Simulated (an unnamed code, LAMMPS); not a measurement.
# Settings and their price: glassy NaFeSi2O6 (120 atoms)

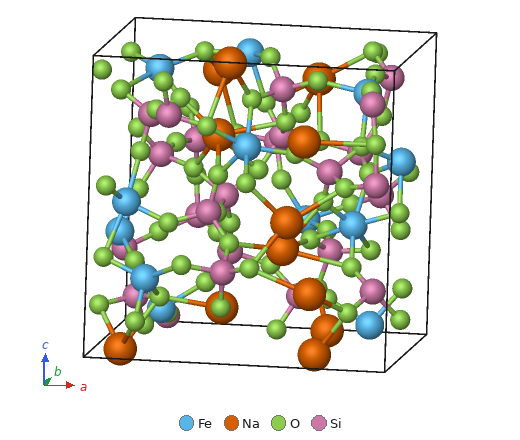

The cell (iron blue, sodium orange, oxygen green, silicon pink). Bonds to atoms that aren't drawn are left out. Some periodic images of atoms are drawn too.

Density of this cell: 2.76 g/cm³. The cell holds 120 atoms: 12 Fe, 12 Na, 72 O and 24 Si. Its edges and angles: a = 11.856 Å, b = 11.856 Å, c = 11.856 Å, α = 90.0°, β = 90.0°, γ = 90.0°. 120 atoms (12 Fe, 12 Na, 72 O, 24 Si) placed at random at 2.76 g/cm³, melted at 4500 K for 20 ps at fixed volume with the Morse and Coulomb pair potential with partial charges (Pedone, Malavasi, Menziani, Cormack and Segre, J. Phys. Chem. B 110, 11780 (2006)). Quenched from 4500 K to 300 K at 10 K/ps and fixed volume, held 5 ps.

Geometry: as built.

Reference run: Kohn-Sham DFT, PBE, PAW (set soft_2), plane waves (unnamed code), cutoff 420 eV, Γ point, gaussian smearing of 0.05 eV, spin polarised, started with 6 moments up and 6 down in a pattern of our own, ending at 0.0 μB in the cell.

- r.m.s. force component: 1.234 eV/Å
- pressure: 2.336 GPa
- gap (highest filled to lowest empty level): 0.2505 eV
- SCF cycles: 26
- time: 3.1 min on 4 threads of Arm Neoverse V1, shared host

Q: Estimate how much each variant changes the results, and its time and memory.
- functional PBEsol
- cutoff 200 eV
- cutoff 250 eV

Each row is set against the plane-wave reference (Kohn-Sham DFT, PBE, PAW (set soft_2), plane waves; r.m.s. force component 1.23 eV/Å). Energies are set beside the reference only for runs with its functional, potentials and electron count. The program adds a Pulay correction for the finite basis to its stress, so pressure follows the cutoff otherwise than in a code without one. Times are for 4 threads of Arm Neoverse V1, shared host. The reference's time includes grids, which some other runs skip.

```
              run  Δ force, r.m.s. (meV/Å)  share of r.m.s. force (%)  Δ energy (meV/atom)  Δ pressure (GPa)  Δ gap (eV)  cycles     time  host memory (GiB)  moment (μB)
        reference                        -                          -                    -                 -           -      26  3.1 min                4.5          0.0
functional PBEsol                     68.1                       5.52                    -             -3.01     -0.0054      27  2.9 min                4.5          0.0
    cutoff 200 eV                      599                       48.5                 5604              3.01      -0.133      37     86 s                1.9          0.0
    cutoff 250 eV                      196                       15.9                 1430             0.915      0.0351      26  1.7 min                2.4          0.0
```

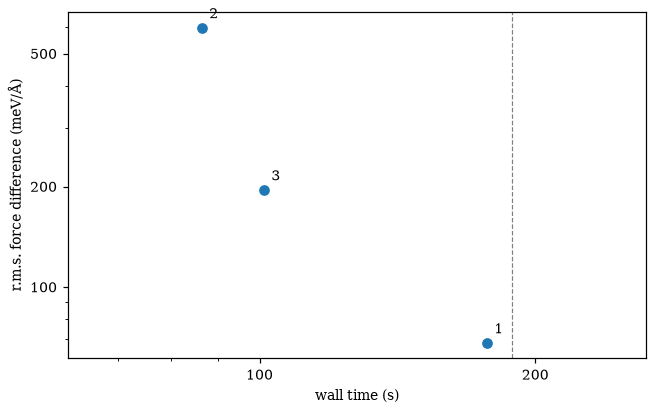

Force difference from the reference against wall time; the dashed line marks the reference's time. Points: 1 functional PBEsol; 2 cutoff 200 eV; 3 cutoff 250 eV.

The change to functional PBEsol moves the forces by 68 meV/Å r.m.s. (5.5 %). Among numerical settings the force difference runs from 196 meV/Å (cutoff 250 eV) to 599 meV/Å (cutoff 200 eV). In the spin-polarised runs the search for a state of lower energy was switched off. The run was spin polarised, started with 6 moments up and 6 down in a pattern of our own, ending at 0.0 μB in the cell; that starting order needn't be the real material's, and it bears on forces, charges and levels. Without a Hubbard term or exact exchange, open shells on Fe are likely too delocalised.

[Logs are printed without paths, hosts, clocks, repeated set-up lines and the standing remarks that a program may print on its own settings, such as how far it seeks lower states.]

[Hosts, paths, dates, database ids (printed as entryN), source tags and the programs' standing remarks are cut or masked in the printed files.]
